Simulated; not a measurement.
Consider Sr2GaSbO6 (I4/m).

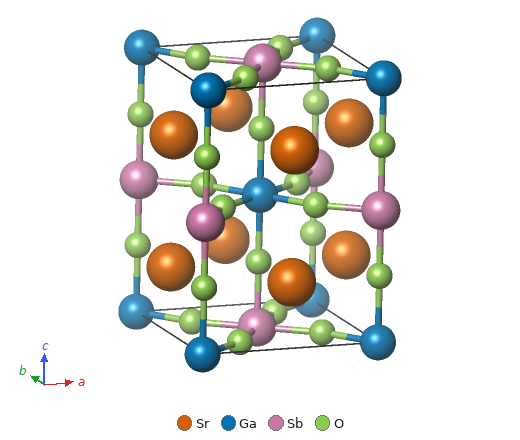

The structure (strontium orange, gallium blue, antimony pink, oxygen green). Some periodic images of atoms are drawn too.

Symmetry: I4/m, No. 87, tetragonal system. Conventional cell: a = 5.595 Å, b = 5.595 Å, c = 8.106 Å, α = 90.00°, β = 90.00°, γ = 90.00°. Sr has 12 O at 2.61 to 3.07 Å nearest. Nearest to Ga lie 6 O at 2.00 to 2.04 Å. Nearest to Sb lie 6 O at 2.01 Å. O has 1 Ga at 2.00 Å and 1 Sb at 2.01 Å and 4 Sr at 2.61 to 3.07 Å nearest. O has 1 Sb at 2.01 Å and 1 Ga at 2.04 Å and 4 Sr at 2.80 Å nearest. Farther neighbours and most contacts between anions are not listed.

```cif
data_structure
_symmetry_space_group_name_H-M 'P 1'
_symmetry_Int_Tables_number 1
_cell_length_a 5.6636
_cell_length_b 5.6636
_cell_length_c 5.6636
_cell_angle_alpha 120.805
_cell_angle_beta 120.805
_cell_angle_gamma 88.612
_cell_volume 126.86
loop_
_atom_site_label
_atom_site_type_symbol
_atom_site_fract_x
_atom_site_fract_y
_atom_site_fract_z
_atom_site_occupancy
Sr1 Sr 0.75000 0.25000 0.50000 1
Sr2 Sr 0.25000 0.75000 0.50000 1
Ga3 Ga 0.00000 0.00000 0.00000 1
Sb4 Sb 0.50000 0.50000 0.00000 1
O5 O 0.79195 0.70861 0.50056 1
O6 O 0.29139 0.79195 0.08334 1
O7 O 0.70861 0.20805 0.91666 1
O8 O 0.20805 0.29139 0.49944 1
O9 O 0.74791 0.74791 0.00000 1
O10 O 0.25209 0.25209 0.00000 1
```

The cell and positions are those that the Materials Project relaxed with its own functionals (PBE, PBE+U or r2SCAN), kept fixed. At the settings of the band run the largest force is still 0.06 eV/Å. Spin-orbit coupling is left out unless a run names it.

Gaps computed with an electronic-structure code without a self-energy: LDA 1.21 eV and PBE0 3.54 eV. The mean ε∞ by LDA perturbation theory is 4.73.

Question: What gap should G0W0 on LDA give (4×4×4 mesh, 582 empty bands, screening to 160 eV, PAW set soft_1 files)?

About 2.71 eV: on its mesh the run moves the gap from 1.21 eV by +1.50 eV. A band edge moves to another state on the way. Among the scalar-relativistic levels given, PBE0 is nearest (+0.83 eV). One-shot corrections scale roughly with one over ε∞, here 0.21. Bands and cutoff are finite, so the gap is not at the basis limit. The miss can reach some tenths of an eV and take either sign; the mesh is an error of its own. The many-body steps are scalar-relativistic: spin-orbit coupling is not in them.

Wall times in the study that this comes from, which may hold more runs than are used here (Sr2GaSbO6, 10 atoms, cutoff 420 eV), all on 1 × NVIDIA H100 80GB HBM3 (shared by up to 6 runs) with 2 threads of AMD EPYC 7R13 (Zen 3), shared host:

| run | level | k-mesh | empty bands | screening cutoff | frequencies | wall time |
| --- | --- | --- | --- | --- | --- | --- |
| SCF and bands | LDA | 6×6×6 | – | – | – | 11 s |
| G0W0 | LDA | 4×4×4 | 582 | 160 eV | contour deformation | 44 s |
| dielectric response | LDA | 6×6×6 | – | – | – | 2.2 min |
| SCF and bands | PBE0 | 4×4×4 | – | – | – | 50 s |

[Paths, hosts, dates, memory and timing lines, banners, echoed tables and standing remarks are left out of the program output.]

[Logs are printed without paths, hosts, clocks, repeated set-up lines and the standing remarks that a program may print on its own settings, such as how far it seeks lower states.]

[Runs of the session that timed out or met a known fault of the program may be left out.]

[Cells called generated may have been cut or substituted from an entry of the Crystallography Open Database or the Materials Project.]

[Hosts, paths, dates, database ids (printed as entryN), source tags and the programs' standing remarks are cut or masked in the printed files.]
